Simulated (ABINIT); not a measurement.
# Bi2Se3 (Paraguanajuatite): zone-centre phonons, part 3 of 4

Which modes does Bi2Se3 (Paraguanajuatite) have at the zone centre?

ABINIT 10.8.3; DFT LDA, scalar-relativistic, plane waves, HGH norm-conserving pseudopotentials.

So far. Step 4 (Self-consistent run for the response): The cell stands at -0.91 GPa: the relaxation ran with a smoothed and higher cutoff, and the difference is a stress of the finite basis. Step 5 (Zone-centre response): The acoustic modes at Γ come out as far as 2.0 cm⁻¹ from zero, where they should vanish, a small numerical error. The relaxed cell has a = 4.103, c = 27.848 Å (conventional setting).

**6. Zone-centre analysis**

anaddb reads the merged derivatives and imposes the acoustic sum rule.

Contents of anaddb.abi:

```
ddb_filepath "gamma_DDB"
output_file "anaddb.abo"
outdata_prefix "anaddb"
asr 1
chneut 1
enunit 2
eivec 1
nph1l 1
qph1l 0.0 0.0 0.0 1.0
```

Contents of mrgddb.in:

```
gamma_DDB
merged
2
dfpt_gammao_DDB
gso_DDB
```

The run is started by

```bash
$ mrgddb < mrgddb.in > mrgddb.log
$ OMP_NUM_THREADS=1 anaddb anaddb.abi > anaddb.log
```

anaddb.abo, the main output file:

```text
-outvars_anaddb: echo values of input variables ----------------------

 Miscellaneous information :
      enunit         2
       eivec         1
         asr         1
 First list of wavevector (reduced coord.) :
       nph1l         1
       qph1l
                     0.00000000E+00  0.00000000E+00  0.00000000E+00    1.000E+00

================================================================================

 read the DDB information and perform some checks

  ==== Info on the Cryst% object ====
 Real(R)+Recip(G) space primitive vectors, cartesian coordinates (Bohr,Bohr^-1):
 R(1)=  3.8766816  2.2382031 17.5416543  G(1)=  0.1289763  0.0744645  0.0190024
 R(2)= -3.8766816  2.2382031 17.5416543  G(2)= -0.1289763  0.0744645  0.0190024
 R(3)=  0.0000000 -4.4764063 17.5416543  G(3)=  0.0000000 -0.1489290  0.0190024
 Unit cell volume ucvol=  9.1323264E+02 bohr^3
 Angles (23,13,12)=  2.47297165E+01  2.47297165E+01  2.47297166E+01 degrees
 Time-reversal symmetry is present
 Reduced atomic positions [iatom, xred, symbol]:
    1)    0.4014218  0.4014218  0.4014218  Bi
    2)    0.5985782  0.5985782  0.5985782  Bi
    3)    0.0000000  0.0000000  0.0000000  Se
    4)    0.2090174  0.2090174  0.2090174  Se
    5)    0.7909826  0.7909826  0.7909826  Se

 DDB file with 3 blocks has been read.

================================================================================

 Treat the first list of vectors

  Phonon wavevector (reduced coordinates) :  0.00000  0.00000  0.00000
 Phonon energies in Hartree :
  -2.449632E-08 -2.421477E-08  0.000000E+00  2.016371E-04  2.016371E-04
   3.408106E-04  3.900944E-04  3.900944E-04  6.124026E-04  6.124026E-04
   6.393306E-04  6.454338E-04  6.454338E-04  7.479181E-04  8.147304E-04
 Phonon energies in meV     :
- -6.665787E-04 -6.589174E-04  0.000000E+00  5.486826E+00  5.486826E+00
-  9.273929E+00  1.061501E+01  1.061501E+01  1.666432E+01  1.666432E+01
-  1.739707E+01  1.756315E+01  1.756315E+01  2.035189E+01  2.216994E+01
 Phonon frequencies in cm-1    :
- -5.376320E-03 -5.314527E-03  0.000000E+00  4.425424E+01  4.425424E+01
-  7.479928E+01  8.561583E+01  8.561583E+01  1.344068E+02  1.344068E+02
-  1.403168E+02  1.416563E+02  1.416563E+02  1.641490E+02  1.788127E+02
 Phonon frequencies in Thz     :
- -1.611780E-04 -1.593255E-04  0.000000E+00  1.326709E+00  1.326709E+00
-  2.242426E+00  2.566698E+00  2.566698E+00  4.029416E+00  4.029416E+00
-  4.206593E+00  4.246750E+00  4.246750E+00  4.921065E+00  5.360669E+00
 Phonon energies in Kelvin  :
- -7.735325E-03 -7.646419E-03  0.000000E+00  6.367197E+01  6.367197E+01
-  1.076195E+02  1.231821E+02  1.231821E+02  1.933815E+02  1.933815E+02
-  2.018846E+02  2.038119E+02  2.038119E+02  2.361738E+02  2.572715E+02

 Eigendisplacements
 (will be given, for each mode : in cartesian coordinates
   for each atom the real part of the displacement vector,
   then the imaginary part of the displacement vector - absolute values smaller than 1.0d-7 are set to zero)
  Mode number    1   Energy   -2.449632E-08
 Attention : low frequency mode.
   (Could be unstable or acoustic mode)
-  1  0.00000000E+00 -9.15236440E-04  0.00000000E+00
-     0.00000000E+00  0.00000000E+00  0.00000000E+00
-  2  0.00000000E+00 -9.15236440E-04  0.00000000E+00
-     0.00000000E+00  0.00000000E+00  0.00000000E+00
-  3  0.00000000E+00 -9.15331663E-04  0.00000000E+00
-     0.00000000E+00  0.00000000E+00  0.00000000E+00
-  4  0.00000000E+00 -9.15353119E-04  0.00000000E+00
-     0.00000000E+00  0.00000000E+00  0.00000000E+00
-  5  0.00000000E+00 -9.15353119E-04  0.00000000E+00
-     0.00000000E+00  0.00000000E+00  0.00000000E+00
  Mode number    2   Energy   -2.421477E-08
 Attention : low frequency mode.
   (Could be unstable or acoustic mode)
-  1  9.15236440E-04  0.00000000E+00  0.00000000E+00
-     0.00000000E+00  0.00000000E+00  0.00000000E+00
-  2  9.15236440E-04  0.00000000E+00  0.00000000E+00
-     0.00000000E+00  0.00000000E+00  0.00000000E+00
-  3  9.15331663E-04  0.00000000E+00  0.00000000E+00
-     0.00000000E+00  0.00000000E+00  0.00000000E+00
-  4  9.15353119E-04  0.00000000E+00  0.00000000E+00
-     0.00000000E+00  0.00000000E+00  0.00000000E+00
-  5  9.15353119E-04  0.00000000E+00  0.00000000E+00
-     0.00000000E+00  0.00000000E+00  0.00000000E+00
  Mode number    3   Energy    0.000000E+00
 Attention : low frequency mode.
   (Could be unstable or acoustic mode)
-  1  0.00000000E+00  0.00000000E+00 -9.15275644E-04
-     0.00000000E+00  0.00000000E+00  0.00000000E+00
-  2  0.00000000E+00  0.00000000E+00 -9.15275644E-04
-     0.00000000E+00  0.00000000E+00  0.00000000E+00
-  3  0.00000000E+00  0.00000000E+00 -9.15276153E-04
-     0.00000000E+00  0.00000000E+00  0.00000000E+00
-  4  0.00000000E+00  0.00000000E+00 -9.15277121E-04
-     0.00000000E+00  0.00000000E+00  0.00000000E+00
-  5  0.00000000E+00  0.00000000E+00 -9.15277121E-04
-     0.00000000E+00  0.00000000E+00  0.00000000E+00
  Mode number    4   Energy    2.016371E-04
-  1  1.04922444E-03  0.00000000E+00  0.00000000E+00
-     0.00000000E+00  0.00000000E+00  0.00000000E+00
-  2 -1.04922444E-03  0.00000000E+00  0.00000000E+00
-     0.00000000E+00  0.00000000E+00  0.00000000E+00
-  3  0.00000000E+00  0.00000000E+00  0.00000000E+00
-     0.00000000E+00  0.00000000E+00  0.00000000E+00
-  4 -7.48430742E-04  0.00000000E+00  0.00000000E+00
-     0.00000000E+00  0.00000000E+00  0.00000000E+00
-  5  7.48430742E-04  0.00000000E+00  0.00000000E+00
-     0.00000000E+00  0.00000000E+00  0.00000000E+00
  Mode number    5   Energy    2.016371E-04
-  1  0.00000000E+00  1.04922444E-03  0.00000000E+00
-     0.00000000E+00  0.00000000E+00  0.00000000E+00
-  2  0.00000000E+00 -1.04922444E-03  0.00000000E+00
-     0.00000000E+00  0.00000000E+00  0.00000000E+00
-  3  0.00000000E+00  0.00000000E+00  0.00000000E+00
-     0.00000000E+00  0.00000000E+00  0.00000000E+00
-  4  0.00000000E+00 -7.48430742E-04  0.00000000E+00
-     0.00000000E+00  0.00000000E+00  0.00000000E+00
-  5  0.00000000E+00  7.48430742E-04  0.00000000E+00
-     0.00000000E+00  0.00000000E+00  0.00000000E+00
  Mode number    6   Energy    3.408106E-04
;  1  0.00000000E+00  0.00000000E+00  9.46942311E-04
;     0.00000000E+00  0.00000000E+00  0.00000000E+00
;  2  0.00000000E+00  0.00000000E+00 -9.46942311E-04
;     0.00000000E+00  0.00000000E+00  0.00000000E+00
;  3  0.00000000E+00  0.00000000E+00  0.00000000E+00
;     0.00000000E+00  0.00000000E+00  0.00000000E+00
;  4  0.00000000E+00  0.00000000E+00 -1.04905824E-03
;     0.00000000E+00  0.00000000E+00  0.00000000E+00
;  5  0.00000000E+00  0.00000000E+00  1.04905824E-03
;     0.00000000E+00  0.00000000E+00  0.00000000E+00
  Mode number    7   Energy    3.900944E-04
-  1  6.64631934E-04  0.00000000E+00  0.00000000E+00
-     0.00000000E+00  0.00000000E+00  0.00000000E+00
-  2  6.64631934E-04  0.00000000E+00  0.00000000E+00
-     0.00000000E+00  0.00000000E+00  0.00000000E+00
-  3 -1.74094112E-03  0.00000000E+00  0.00000000E+00
-     0.00000000E+00  0.00000000E+00  0.00000000E+00
-  4 -8.88381185E-04  0.00000000E+00  0.00000000E+00
-     0.00000000E+00  0.00000000E+00  0.00000000E+00
-  5 -8.88381185E-04  0.00000000E+00  0.00000000E+00
-     0.00000000E+00  0.00000000E+00  0.00000000E+00
  Mode number    8   Energy    3.900944E-04
-  1  0.00000000E+00  6.64631934E-04  0.00000000E+00
-     0.00000000E+00  0.00000000E+00  0.00000000E+00
-  2  0.00000000E+00  6.64631934E-04  0.00000000E+00
-     0.00000000E+00  0.00000000E+00  0.00000000E+00
-  3  0.00000000E+00 -1.74094112E-03  0.00000000E+00
-     0.00000000E+00  0.00000000E+00  0.00000000E+00
-  4  0.00000000E+00 -8.88381185E-04  0.00000000E+00
-     0.00000000E+00  0.00000000E+00  0.00000000E+00
-  5  0.00000000E+00 -8.88381185E-04  0.00000000E+00
-     0.00000000E+00  0.00000000E+00  0.00000000E+00
  Mode number    9   Energy    6.124026E-04
-  1  1.81994656E-04  0.00000000E+00  0.00000000E+00
-     0.00000000E+00  0.00000000E+00  0.00000000E+00
-  2  1.81994656E-04  0.00000000E+00  0.00000000E+00
-     0.00000000E+00  0.00000000E+00  0.00000000E+00
-  3  1.75466783E-03  0.00000000E+00  0.00000000E+00
-     0.00000000E+00  0.00000000E+00  0.00000000E+00
-  4 -1.35893015E-03  0.00000000E+00  0.00000000E+00
-     0.00000000E+00  0.00000000E+00  0.00000000E+00
-  5 -1.35893015E-03  0.00000000E+00  0.00000000E+00
-     0.00000000E+00  0.00000000E+00  0.00000000E+00
  Mode number   10   Energy    6.124026E-04
-  1  0.00000000E+00  1.81994656E-04  0.00000000E+00
-     0.00000000E+00  0.00000000E+00  0.00000000E+00
-  2  0.00000000E+00  1.81994656E-04  0.00000000E+00
-     0.00000000E+00  0.00000000E+00  0.00000000E+00
-  3  0.00000000E+00  1.75466783E-03  0.00000000E+00
-     0.00000000E+00  0.00000000E+00  0.00000000E+00
-  4  0.00000000E+00 -1.35893015E-03  0.00000000E+00
-     0.00000000E+00  0.00000000E+00  0.00000000E+00
-  5  0.00000000E+00 -1.35893015E-03  0.00000000E+00
-     0.00000000E+00  0.00000000E+00  0.00000000E+00
  Mode number   11   Energy    6.393306E-04
;  1  0.00000000E+00  0.00000000E+00  4.24760177E-04
;     0.00000000E+00  0.00000000E+00  0.00000000E+00
;  2  0.00000000E+00  0.00000000E+00  4.24760177E-04
;     0.00000000E+00  0.00000000E+00  0.00000000E+00
;  3  0.00000000E+00  0.00000000E+00 -2.44405356E-03
;     0.00000000E+00  0.00000000E+00  0.00000000E+00
;  4  0.00000000E+00  0.00000000E+00  9.78310118E-05
;     0.00000000E+00  0.00000000E+00  0.00000000E+00
;  5  0.00000000E+00  0.00000000E+00  9.78310118E-05
;     0.00000000E+00  0.00000000E+00  0.00000000E+00
  Mode number   12   Energy    6.454338E-04
-  1  4.60047252E-04  0.00000000E+00  0.00000000E+00
-     0.00000000E+00  0.00000000E+00  0.00000000E+00
-  2 -4.60047252E-04  0.00000000E+00  0.00000000E+00
-     0.00000000E+00  0.00000000E+00  0.00000000E+00
-  3  0.00000000E+00  0.00000000E+00  0.00000000E+00
-     0.00000000E+00  0.00000000E+00  0.00000000E+00
-  4  1.70693733E-03  0.00000000E+00  0.00000000E+00
-     0.00000000E+00  0.00000000E+00  0.00000000E+00
-  5 -1.70693733E-03  0.00000000E+00  0.00000000E+00
-     0.00000000E+00  0.00000000E+00  0.00000000E+00
  Mode number   13   Energy    6.454338E-04
-  1  0.00000000E+00  4.60047252E-04  0.00000000E+00
-     0.00000000E+00  0.00000000E+00  0.00000000E+00
-  2  0.00000000E+00 -4.60047252E-04  0.00000000E+00
-     0.00000000E+00  0.00000000E+00  0.00000000E+00
-  3  0.00000000E+00  0.00000000E+00  0.00000000E+00
-     0.00000000E+00  0.00000000E+00  0.00000000E+00
-  4  0.00000000E+00  1.70693733E-03  0.00000000E+00
-     0.00000000E+00  0.00000000E+00  0.00000000E+00
-  5  0.00000000E+00 -1.70693733E-03  0.00000000E+00
-     0.00000000E+00  0.00000000E+00  0.00000000E+00
  Mode number   14   Energy    7.479181E-04
;  1  0.00000000E+00  0.00000000E+00  5.42553860E-04
;     0.00000000E+00  0.00000000E+00  0.00000000E+00
;  2  0.00000000E+00  0.00000000E+00  5.42553860E-04
;     0.00000000E+00  0.00000000E+00  0.00000000E+00
;  3  0.00000000E+00  0.00000000E+00  3.69376512E-04
;     0.00000000E+00  0.00000000E+00  0.00000000E+00
;  4  0.00000000E+00  0.00000000E+00 -1.62064200E-03
;     0.00000000E+00  0.00000000E+00  0.00000000E+00
;  5  0.00000000E+00  0.00000000E+00 -1.62064200E-03
;     0.00000000E+00  0.00000000E+00  0.00000000E+00
  Mode number   15   Energy    8.147304E-04
;  1  0.00000000E+00  0.00000000E+00  6.44837703E-04
;     0.00000000E+00  0.00000000E+00  0.00000000E+00
;  2  0.00000000E+00  0.00000000E+00 -6.44837703E-04
;     0.00000000E+00  0.00000000E+00  0.00000000E+00
;  3  0.00000000E+00  0.00000000E+00  0.00000000E+00
;     0.00000000E+00  0.00000000E+00  0.00000000E+00
;  4  0.00000000E+00  0.00000000E+00  1.54053901E-03
;     0.00000000E+00  0.00000000E+00  0.00000000E+00
;  5  0.00000000E+00  0.00000000E+00 -1.54053901E-03
;     0.00000000E+00  0.00000000E+00  0.00000000E+00

 Analysis of degeneracies and characters (maximum tolerance=1.00E-06 a.u.)
 For each vibration mode, or group of modes if degenerate,
 the characters are given for each symmetry operation (see the list in the log file).
 Symmetry characters of vibration mode #   1
       degenerate with vibration modes #   2 to    3
  3.0 -3.0  1.0 -1.0 -0.0  0.0  1.0 -1.0 -0.0  0.0  1.0 -1.0
 Symmetry characters of vibration mode #   4
        degenerate with vibration mode #   5
  2.0  2.0 -0.0 -0.0 -1.0 -1.0  0.0  0.0 -1.0 -1.0  0.0  0.0
 Symmetry characters of vibration mode #   6
  1.0  1.0  1.0  1.0  1.0  1.0  1.0  1.0  1.0  1.0  1.0  1.0
 Symmetry characters of vibration mode #   7
        degenerate with vibration mode #   8
  2.0 -2.0 -0.0  0.0 -1.0  1.0  0.0 -0.0 -1.0  1.0  0.0 -0.0
 Symmetry characters of vibration mode #   9
        degenerate with vibration mode #  10
  2.0 -2.0  0.0 -0.0 -1.0  1.0 -0.0  0.0 -1.0  1.0  0.0  0.0
 Symmetry characters of vibration mode #  11
  1.0 -1.0  1.0 -1.0  1.0 -1.0  1.0 -1.0  1.0 -1.0  1.0 -1.0
 Symmetry characters of vibration mode #  12
        degenerate with vibration mode #  13
  2.0  2.0  0.0  0.0 -1.0 -1.0 -0.0 -0.0 -1.0 -1.0  0.0 -0.0
 Symmetry characters of vibration mode #  14
  1.0 -1.0  1.0 -1.0  1.0 -1.0  1.0 -1.0  1.0 -1.0  1.0 -1.0
 Symmetry characters of vibration mode #  15
  1.0  1.0  1.0  1.0  1.0  1.0  1.0  1.0  1.0  1.0  1.0  1.0
-
```

The job ended after 0.51 s (1 thread of Arm Neoverse V1, shared host).

No LO-TO term; unit eigenvectors of the mass-weighted matrix, from anaddb's displacements. The modes at Γ (shares of kinetic energy by element, %):

```
mode  frequency (cm⁻¹)  Bi %  Se %
   1               0.0    64    36
   2               0.0    64    36
   3               0.0    64    36
   4              44.3    84    16
   5              44.3    84    16
   6              74.8    68    32
   7              85.6    34    66
   8              85.6    34    66
   9             134.4     3    97
  10             134.4     3    97
  11             140.3    14    86
  12             141.7    16    84
  13             141.7    16    84
  14             164.1    22    78
  15             178.8    32    68
```

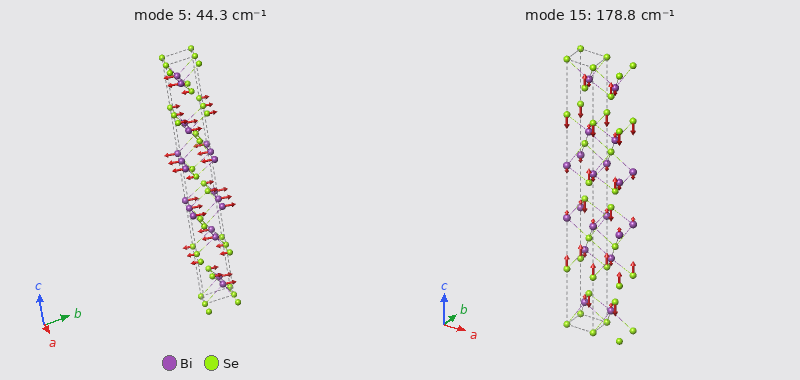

Displacement patterns of modes 5 and 15 at Γ; arrows are exaggerated. Bonds to atoms that aren't drawn are left out. 2×1×1 conventional cells are drawn. Some periodic images of atoms are drawn too.

The rule moves no optical mode by more than 0.1 cm⁻¹.

(Continued in part 4 of 4.)

[Host names and launcher messages were left out of these logs when they were recorded.]

[Logs are printed without paths, hosts, clocks, repeated set-up lines and the standing remarks that a program may print on its own settings, such as how far it seeks lower states.]

[Hosts, paths, dates, database ids (printed as entryN), source tags and the programs' standing remarks are cut or masked in the printed files.]
